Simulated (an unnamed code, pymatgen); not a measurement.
# The cell of BaGe₂ by six functionals, against the measured one

BaGe₂ (space group I4₁/amd, No. 141), with a = 4.769 Å and c = 14.737 Å, as measured (Zeitschrift fuer Naturforschung, Teil B. Anorganische Chemie, Organische Chemie 35, 397 (1980)). The cell and the atoms were relaxed at zero pressure with six functionals in the unnamed code.

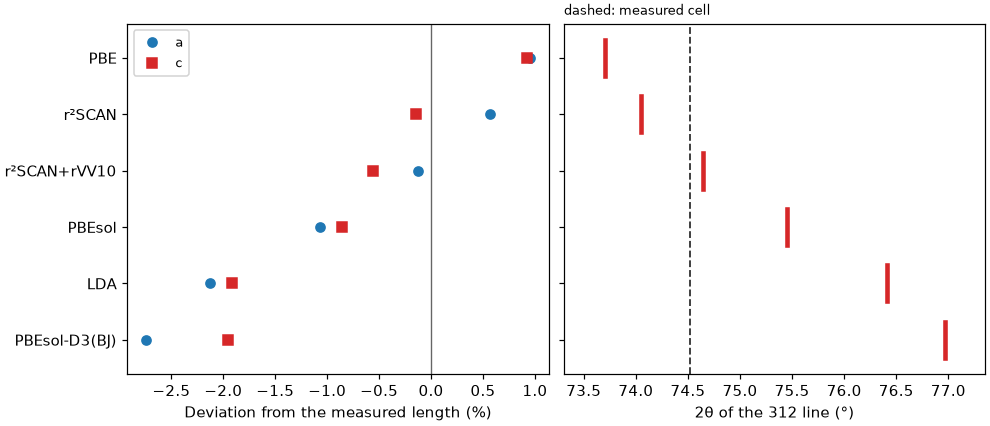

r²SCAN+rVV10 comes closest to the measured volume (−0.8 %); PBEsol-D3(BJ) gives the smallest cell (−7.3 %) and PBE the largest (+2.9 %). LDA, PBEsol and PBE follow in their usual order: LDA binds most strongly, PBE least. The dispersion correction in PBEsol-D3(BJ) makes the cell's volume 4.4 % smaller than with PBEsol alone. In a powder pattern that matters: with Co Kα₁ radiation (1.7890 Å) the (312) line stands at 74.52° for the measured cell and between 73.70° and 76.96° for the computed ones. The computed cells leave out thermal expansion and zero-point motion, which usually make a real cell slightly larger; the temperature of the measurement isn't recorded.

```
   functional  a (Å)   c (Å)  volume (%)
     measured  4.769  14.737            
PBEsol-D3(BJ)  4.638  14.449        −7.3
          LDA  4.668  14.454        −6.0
       PBEsol  4.718  14.611        −3.0
 r²SCAN+rVV10  4.763  14.655        −0.8
       r²SCAN  4.796  14.715        +1.0
          PBE  4.814  14.874        +2.9
```

Measured cost of the runs behind these results (BaGe2), all on 4 threads of Arm Neoverse V1, shared host:

| program | run | level | atoms | k-mesh | cutoff | wall time |
| --- | --- | --- | --- | --- | --- | --- |
| pymatgen | X-ray powder pattern | – | – | – | – | 1.4 s |
| unnamed code | cell relaxation | PBEsol | 6 | 10×10×10 | 420 eV | 54 s |
| unnamed code | cell relaxation | PBE | 6 | 10×10×10 | 420 eV | 54 s |
| unnamed code | cell relaxation | LDA | 6 | 10×10×10 | 420 eV | 53 s |
| unnamed code | cell relaxation | r2SCAN | 6 | 10×10×10 | 500 eV | 96 s |
| unnamed code | cell relaxation | r2SCAN+rVV10 | 6 | 10×10×10 | 500 eV | 1.8 min |
| unnamed code | cell relaxation | PBEsol-D3(BJ) | 6 | 10×10×10 | 420 eV | 58 s |
